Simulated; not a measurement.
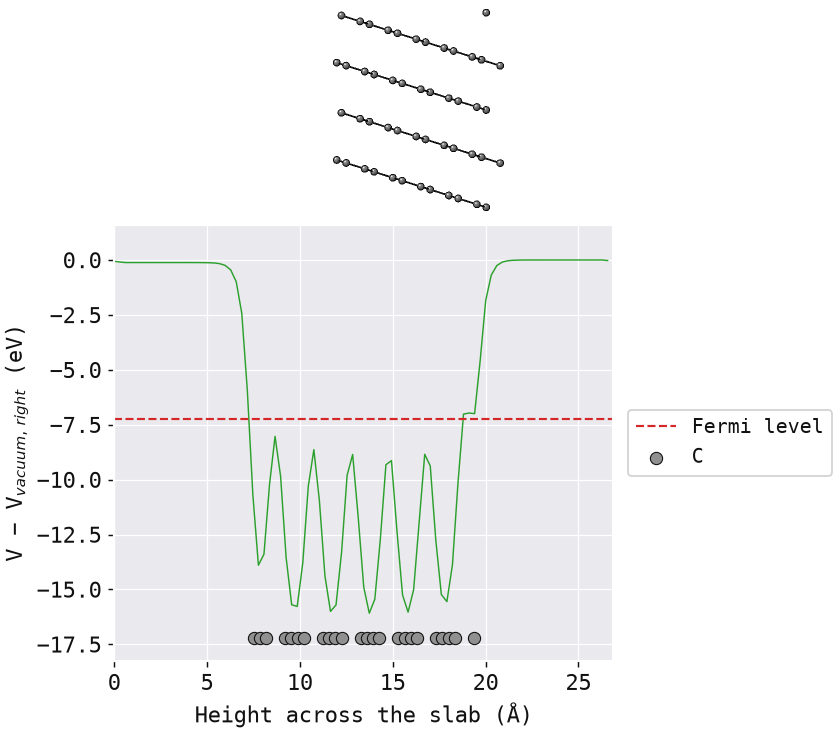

Describe the figure.

Plane-averaged electrostatic potential energy of an electron across the slab; circles at the bottom mark the heights of the atoms. The structure is drawn too. System: a (101) slab cut from C (P6_3/mmc), unrelaxed, 24 atoms in the cell. Computed with an electronic-structure code: DFT PBE+D3(BJ), scalar-relativistic, plane waves, PAW, no spin polarisation, 14×5×1 k mesh, 420 eV cutoff, Gaussian smearing of 0.1 eV.

The work function is 7.23 eV at the right face and 7.12 eV at the left. The vacuum levels differ by 0.12 eV, so the slab carries a dipole along its normal. The outermost atoms are 11.9 Å apart, which leaves 15.0 Å of vacuum in a cell 26.9 Å high.

The atoms aren't at rest in this cell (largest force 2.6 eV/Å), so the relaxed material can differ.

The PBE+D3(BJ) single point behind this (24 atoms in its input) took 2.5 min of wall time on 2 threads of Arm Neoverse V1, with a peak memory of 1.3 GiB. The host was shared, so the time is rough. The program was a development build.
